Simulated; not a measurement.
# Monolayer MnGa2S4: surface electronic structure, part 5 of 5

How far below the vacuum do the levels of monolayer MnGa2S4 lie, and where along the normal do they sit?

DFT, PBEsol, plane-wave PAW, default files, scalar-relativistic.

So far, work function, upper face (eV): step 3 (relaxation) 4.01; step 4 (layer-resolved bands, DOS and potential) 4.01; step 5 (before relaxation) 3.94.

## Step 6: Maps in the surface zone

Analysers record intensity over the zone at fixed energy, so the same weights are taken on a square grid of wave vectors.

input.yaml reads:

```yaml
crystal:
  lattice:
    - [3.7448897538, 0.0, 0.0]
    - [-1.8724448769, 3.2431696612, 0.0]
    - [0.0, 0.0, 24.1236431326]
  atoms:
    - { symbol: S, position: [0.6666666667, 0.3333333333, 0.6838635758] }
    - { symbol: Ga, position: [0.3333333333, 0.6666666667, 0.6454591004] }
    - { symbol: S, position: [0.3333333333, 0.6666666667, 0.5532517935] }
    - { symbol: Ga, position: [0.6666666667, 0.3333333333, 0.4967672209] }
    - { symbol: S, position: [0.0, 0.0, 0.4483450608] }
    - { symbol: Mn, position: [0.0, 0.0, 0.3509339911], spin: 4.0 }
    - { symbol: S, position: [0.6666666667, 0.3333333333, 0.3193310635] }
magnetization:
  spin_polarized: true
kpoints:
  mp_grid: { grid: [12, 12, 1] }
scf:
  occupations: { method: fermi_dirac, width: 0.05 }
  n_extra_bands: 9
hamiltonian:
  xc: pbesol
  pseudopotentials: { kind: paw }
output:
  forces: true
  write_potential: true
  volumetric_format: []
  eigenstates:
    kpoints:
      - [0.2841827, -0.2620073, 0.0]
      - [0.3736599, -0.3067459, 0.0]
      - [0.463137, -0.3514845, 0.0]
      - [-0.4473858, -0.396223, 0.0]
      - [-0.3579086, -0.4409616, 0.0]
      - [-0.2684315, -0.4857002, 0.0]
      # [... 73 more points ...]
      - [-0.0894772, 0.0447386, 0.0]
      - [0.0, 0.0, 0.0]
    e_range: [-3.0, 1.5]
    unfold:
      supercell_matrix: [[1, 0, 0], [0, 1, 0], [0, 0, 1]]
      layers:
        axis: 3
        edges: [0.153519, 0.399503, 0.417089, 0.586106, 0.599355, 0.849675]
efield:
  axis: 3
  dipole_correction: true
```

Run with:

```console
$ dft run input.yaml --threads 4 --pin off --max-ram 12288MiB --backend cpu --events-out ev --progress --plain --runs-dir out
```

Numbers of over 12 decimals in the logs are rounded to 6 here.

The program printed:

```text
[...]
Crystal: 7 atoms, lattice volume = 292.989 Å³
Basis set: ecut = 420 eV, 5769 PW (Γ), exchange–correlation on 54×54×324 points (8 copies of the dense FFT grid, shifted against one another)
Bands: 42, of which v1, the nominal top of the filled ones, is band 33 counted from 1 (32 counted from 0)
Symmetry: 6 space group operations
k-points: 19 of 144 (time reversal used)
[...]
Starting moments: Σ|m| = 4 μB on 1 of 7 sites
[...]
SCF iter   1: F=—  HF=-14899.042174 eV  |F-HF|=—  |Δ(HF+E_count)|=         —  Δρ=1.91e-2 (↑1.91e-2 ↓1.80e-2)  dr2=6.03e0  dr2_m=3.32e-1  M=4.674 μB ∫|m|=4.702 μB  β_m=1.00  ethr=3.10e-3  p=0.000 e·Å  D=6.96e-7 V/Å  ΔV_dip=-0.00 eV  dr2_dipole=1.54e0  V_vac-E_F(+/−)=5.63/5.63 eV  ⟨swp⟩=9.7  Hψ=7680  notcnv=0  defer=4
[...]
SCF iter  14: F=-14898.302189 eV  HF=-14898.302189 eV  |F-HF|=1.12e-9  |Δ(HF+E_count)|=   4.36e-8  Δρ=7.01e-7 (↑7.01e-7 ↓4.29e-7)  dr2=7.05e-9  dr2_m=1.32e-10  M=4.376 μB ∫|m|=4.478 μB  ethr=1.54e-10  p=0.109 e·Å  D=6.74e-2 V/Å  ΔV_dip=-1.63 eV  dr2_dipole=1.10e-9  V_vac-E_F(+/−)=4.01/5.63 eV  ⟨swp⟩=17.8  Hψ=13283  notcnv=0
SCF 1 converged in 14 iterations: F = -14898.302189 eV  dr2 = 7.05e-9
[...]
SCF converged after 14 iterations
Magnetization: 4.3763 μB (34.6882 up, 30.3118 down)
Absolute magnetization: 4.4758 μB (∫|ρ↑−ρ↓|, with the PAW one-centre terms)
[...]
Per-site moments (μB) at R_I (Å): [(0.00348632, 0.970301), (0.00212592, 0.917555), (0.00788241, 0.917555), (-0.00407557, 1.013713), (0.014191, 0.969338), (3.643223, 0.945692), (0.071960, 0.945692)]
Free energy (F): -14898.302189 eV
[...]
Internal energy: -14898.287588 eV  (E = F + TS)
E sigma→0 (E₀):  -14898.294888 eV
Entropy (-TS):   -0.014601 eV (-2.086 meV/atom)
Fermi energy:    1.279416 eV
Dipole field:    D = 0.067413 V/Å  (p = 0.109152 e·Å, saw-weighted, corrected)
Work function:   Φ+ = 4.0057 eV   Φ− = 5.6319 eV
[...]
--- Forces (eV/Å), atoms counted from 1 ---
  atom   1  S     -0.00000000     0.00000000     0.08138329
  atom   2  Ga     0.00000000    -0.00000000     0.02876057
  atom   3  S     -0.00000000    -0.00000000     0.04278204
  atom   4  Ga     0.00000000    -0.00000000    -0.00052145
  atom   5  S      0.00000000     0.00000000    -0.01424292
  atom   6  Mn    -0.00000000     0.00000000    -0.07386457
  atom   7  S      0.00000000     0.00000000    -0.06430382
  max |Σ_I F_I| component: 6.85e-6 eV/Å
--- Band table (eV; the first three rows and the last of 38) ---
  k-point 0 ↑: bands = [... 29 lower, -1.1793, -0.8636, -0.8636, 0.5140, 1.2147, 2.0226, 2.2828, 2.2828, ... 5 higher]
  k-point 1 ↑: bands = [... 29 lower, -1.3138, -1.0017, -0.7696, 0.8044, 1.4550, 1.9006, 2.1684, 2.2901, ... 5 higher]
  k-point 2 ↑: bands = [... 29 lower, -1.4616, -1.2314, -0.6969, 0.9318, 1.2366, 1.8697, 1.9126, 2.4596, ... 5 higher]
  k-point 18 ↓: bands = [... 29 lower, -0.8818, 1.3910, 1.9742, 2.4239, 2.6041, 3.1627, 3.3263, 3.3324, ... 5 higher]
```

Wall time 20 s (4 threads of AMD EPYC 9R45, shared host); peak memory 1.4 GiB; 79 s of CPU time.

This step gave:

```
free energy               : -14898.3022 eV
energy at zero smearing   : -14898.2949 eV
smearing term TS          : 0.01460 eV
Fermi energy              : 1.279 eV
magnetization             : 4.376 μB
absolute magnetization    : 4.476 μB
site moments              : 0.003486, 0.002126, 0.007882, -0.004076, 0.01419, 3.643, 0.07196 μB
work function, upper face : 4.005 eV
work function, lower face : 5.632 eV
```

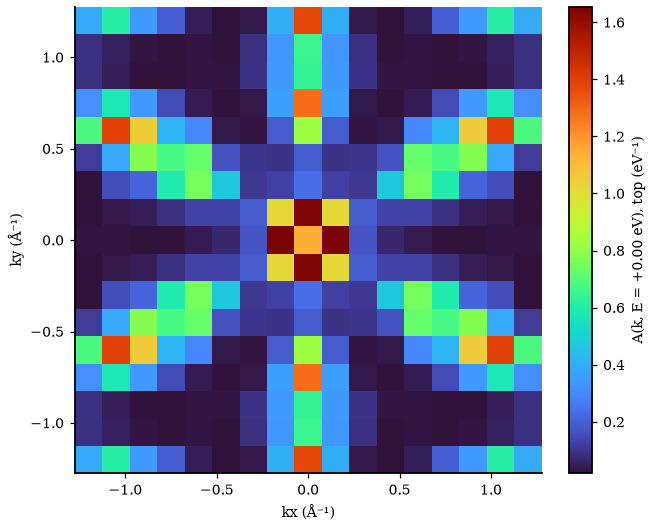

A(k, E = +0.00 eV), top over kx and ky. Zero: Fermi level; centre [0, 0, 0]; axes [1, 0, 0], [0, 1, 0].

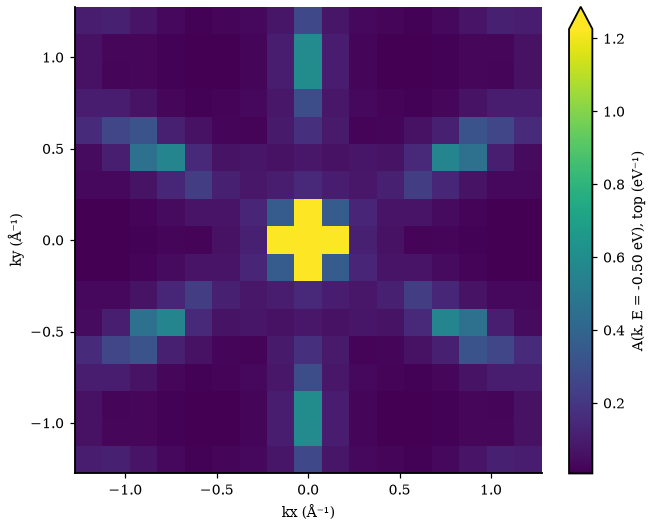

A(k, E = -0.50 eV), top over kx and ky. Zero: Fermi level; centre [0, 0, 0]; axes [1, 0, 0], [0, 1, 0].

Levels are drawn here with a half width of 0.1 eV, so heights of A(k,E) don't compare between steps with other widths.

In the map at +0.00 eV the intensity peaks 0.15 Å⁻¹ from the map's centre (the map runs past the first zone), and 20 % of the points pass 30 % of that peak; the grid step of 0.15 Å⁻¹ is coarse against sharp contours.

## Step 7: Other settings

This step: DFT, PBEsol, plane-wave PAW, default files, scalar-relativistic; changed: scf.occupations.method = "cold", scf.occupations.width = 0.2.

Other settings are tried.

input.yaml, the sections that differ from step 6:

```yaml
scf:
  occupations: { method: cold, width: 0.2 }
  n_extra_bands: 9
output:
  forces: true
  write_potential: true
  volumetric_format: []
  dos:
    projected: true
    de: 0.05
    e_range: [-30, 12]
    method: { smearing: { sigma: 0.15, scheme: gaussian } }
# crystal, magnetization, kpoints, hamiltonian, efield: as in step 6
```

The program printed:

```text
[...]
Crystal: 7 atoms, lattice volume = 292.989 Å³
Basis set: ecut = 420 eV, 5769 PW (Γ), exchange–correlation on 54×54×324 points (8 copies of the dense FFT grid, shifted against one another)
Bands: 42, of which v1, the nominal top of the filled ones, is band 33 counted from 1 (32 counted from 0)
Symmetry: 6 space group operations
k-points: 19 of 144 (time reversal used)
[...]
Starting moments: Σ|m| = 4 μB on 1 of 7 sites
[...]
SCF iter   1: F=—  HF=-14899.042908 eV  |F-HF|=—  |Δ(HF+E_count)|=         —  Δρ=1.91e-2 (↑1.91e-2 ↓1.79e-2)  dr2=6.05e0  dr2_m=3.23e-1  M=4.667 μB ∫|m|=4.692 μB  β_m=1.00  ethr=3.10e-3  p=0.000 e·Å  D=6.96e-7 V/Å  ΔV_dip=-0.00 eV  dr2_dipole=1.55e0  V_vac-E_F(+/−)=5.65/5.65 eV  ⟨swp⟩=8.9  Hψ=7255  notcnv=0
[...]
SCF iter  10: F=—  HF=-14898.292889 eV  |F-HF|=—  |Δ(HF+E_count)|=         —  Δρ=5.86e-4 (↑5.86e-4 ↓3.92e-4)  dr2=2.04e-3  dr2_m=5.62e-4  M=4.386 μB ∫|m|=4.477 μB  β_m=0.70  ethr=6.77e-9  p=0.108 e·Å  D=6.69e-2 V/Å  ΔV_dip=-1.61 eV  dr2_dipole=1.14e-3  V_vac-E_F(+/−)=4.01/5.62 eV  ⟨swp⟩=2.0  Hψ=2530  notcnv=0  defer=94
[...]
iteration 10: the input's own smearing fills from here on; a Gaussian of 0.2 eV has filled iterations ahead of it
SCF iter  11: F=—  HF=-14898.292878 eV  |F-HF|=—  |Δ(HF+E_count)|=   1.14e-5  S|Δr|=    0.00e0  Δρ=1.95e-4 (↑1.54e-4 ↓1.95e-4)  dr2=5.18e-5  dr2_m=7.58e-5  M=4.387 μB ∫|m|=4.480 μB  β_m=0.84  ethr=6.77e-9  p=0.111 e·Å  D=6.84e-2 V/Å  ΔV_dip=-1.65 eV  dr2_dipole=9.29e-6  V_vac-E_F(+/−)=3.99/5.64 eV  ⟨swp⟩=3.3  Hψ=3555  notcnv=0  defer=94
[...]
SCF iter  16: F=-14898.292912 eV  HF=-14898.292912 eV  |F-HF|=2.94e-8  |Δ(HF+E_count)|=   1.19e-7  S|Δr|=    0.00e0  Δρ=5.04e-7 (↑3.80e-7 ↓5.04e-7)  dr2=2.47e-9  dr2_m=2.02e-10  M=4.390 μB ∫|m|=4.485 μB  ethr=5.83e-11  p=0.111 e·Å  D=6.85e-2 V/Å  ΔV_dip=-1.65 eV  dr2_dipole=3.77e-12  V_vac-E_F(+/−)=3.99/5.65 eV  ⟨swp⟩=8.2  Hψ=10375  notcnv=0
SCF 1 converged in 16 iterations: F = -14898.292912 eV  dr2 = 2.47e-9
[...]
this state was not tested for a lower state beside it, because cold or Methfessel-Paxton smearing, or corrected tetrahedra, fill the levels in a way that the test cannot read (fill_not_monotonic; see scf.lower_state_search)
SCF converged after 16 iterations
an eigenvalue changed by more than its tolerance at an iteration that met the thresholds in force, so the SCF went on 1 time: the last check found none over its tolerance
Magnetization: 4.3897 μB (34.6948 up, 30.3052 down)
Absolute magnetization: 4.4823 μB (∫|ρ↑−ρ↓|, with the PAW one-centre terms)
[...]
Per-site moments (μB) at R_I (Å): [(0.00549077, 0.970301), (0.00337631, 0.917555), (0.00877065, 0.917555), (-0.00300688, 1.013713), (0.015949, 0.969338), (3.644475, 0.945692), (0.072566, 0.945692)]
Free energy (F): -14898.292912 eV
[...]
Internal energy: -14898.296895 eV  (E = F + TS)
E sigma→0 (E₀):  -14898.294240 eV
Entropy (-TS):   0.003983 eV (0.569 meV/atom)
Fermi energy:    1.279055 eV
Step filling:    the computed levels leave a gap of 0.0209 eV = 0.1 smearing widths at the electron count; against every level under it full and every level over it empty, smearing changes F+E_penalty+E_count by +2.374 meV and its σ→0 estimate by +1.046 meV
Dipole field:    D = 0.068529 V/Å  (p = 0.110959 e·Å, saw-weighted, corrected)
Work function:   Φ+ = 3.9934 eV   Φ− = 5.6466 eV
[...]
--- Forces (eV/Å), atoms counted from 1 ---
  atom   1  S      0.00000000     0.00000000     0.08818610
  atom   2  Ga     0.00000000    -0.00000000     0.01621374
  atom   3  S      0.00000000    -0.00000000     0.05660373
  atom   4  Ga     0.00000000    -0.00000000    -0.00699058
  atom   5  S      0.00000000     0.00000000     0.00804283
  atom   6  Mn     0.00000000     0.00000000    -0.09434090
  atom   7  S      0.00000000     0.00000000    -0.06769669
  max |Σ_I F_I| component: 1.82e-5 eV/Å
--- Band table (eV; the first three rows and the last of 38) ---
  k-point 0 ↑: bands = [... 29 lower, -1.1828, -0.8591, -0.8591, 0.5084, 1.2106, 2.0235, 2.2910, 2.2910, ... 5 higher]
  k-point 1 ↑: bands = [... 29 lower, -1.3138, -0.9980, -0.7673, 0.8037, 1.4478, 1.9074, 2.1765, 2.2910, ... 5 higher]
  k-point 2 ↑: bands = [... 29 lower, -1.4581, -1.2250, -0.6956, 0.9364, 1.2440, 1.8778, 1.9029, 2.4574, ... 5 higher]
  k-point 18 ↓: bands = [... 29 lower, -0.8689, 1.3949, 1.9797, 2.4294, 2.6197, 3.1673, 3.3228, 3.3385, ... 5 higher]
```

The job ended after 8.4 s (4 threads; peak memory 0.97 GiB).

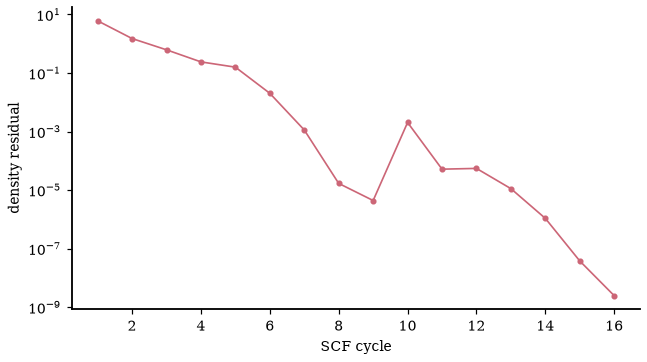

Residual by cycle in this run.

The run finished with changed settings (scf.occupations.method = "cold" and scf.occupations.width = 0.2); it serves as a test.

Side by side:

```csv
quantity,this run,sound run,difference
free energy (eV),-14898.29,-14898.30,0.00928
energy at zero smearing (eV),-14898.29,-14898.29,6.5e-4
smearing term TS (eV),-0.0039831,0.014601,-0.0186
Fermi energy (eV),1.2791,1.2794,-3.6e-4
gap by band count (eV),-1.5734,-1.5799,0.00647
magnetization (μB),4.3897,4.3763,0.0134
absolute magnetization (μB),4.4823,4.4758,0.00648
DOS at the Fermi level (states/eV/cell),1.9327,1.9224,0.0103
"work function, upper face (eV)",3.9935,4.0052,-0.0117
"work function, lower face (eV)",5.6466,5.6323,0.0143
```

## Step 8: Summary of results

```yaml
work_function: 4.01 eV (other face 5.63 eV)
```

The Fermi level of monolayer MnGa2S4 lies 4.01 eV (other face 5.63 eV) below the vacuum. At 21.2 eV the valence spectrum has its highest listed peaks within 10.8 eV at 3.2 eV (S 3p) and 4.2 eV (S 3p). At 1486.7 eV the valence spectrum has its highest listed peaks within 13 eV at 3.2 eV (S 3p), 4.2 eV (S 3p) and 7.9 eV (mixed, Ga 4s leading), and the deeper Ga 3d line at 16.2 eV is higher still (without the spin–orbit splitting that a measurement shows). The shell named is the one with most of the intensity, cross sections included, not always the one with most states there. In the main run, from 1486.7 eV towards hard X-rays the S 3s share grows by 36 points, as its cross section falls more slowly with photon energy than those of the shells it gains on. With the starting positions, the work function moves from 4.01 to 3.94 eV. The state is magnetic, reached from one typed start. The structure comes from a computed Materials Project entry, not from a measurement. The in-plane lattice is the parent's, not this functional's own. Semilocal functionals put filled localised shells such as Ga 3d too near the top of the filled states. Small or evenly spaced maxima in the DOS and spectra can be ripples of the k-mesh. The metal moments are parallel here, while many such compounds order antiferromagnetically, which changes gaps and band edges.

[Logs are printed without paths, hosts, clocks, repeated set-up lines and the standing remarks that a program may print on its own settings, such as how far it seeks lower states.]

[Hosts, paths, dates, database ids (printed as entryN), source tags and the programs' standing remarks are cut or masked in the printed files.]

[Maps of the electrostatic potential energy from the program leave out the sawtooth potential of an applied field or a dipole correction, so their vacuum need not be flat; work functions include it.]
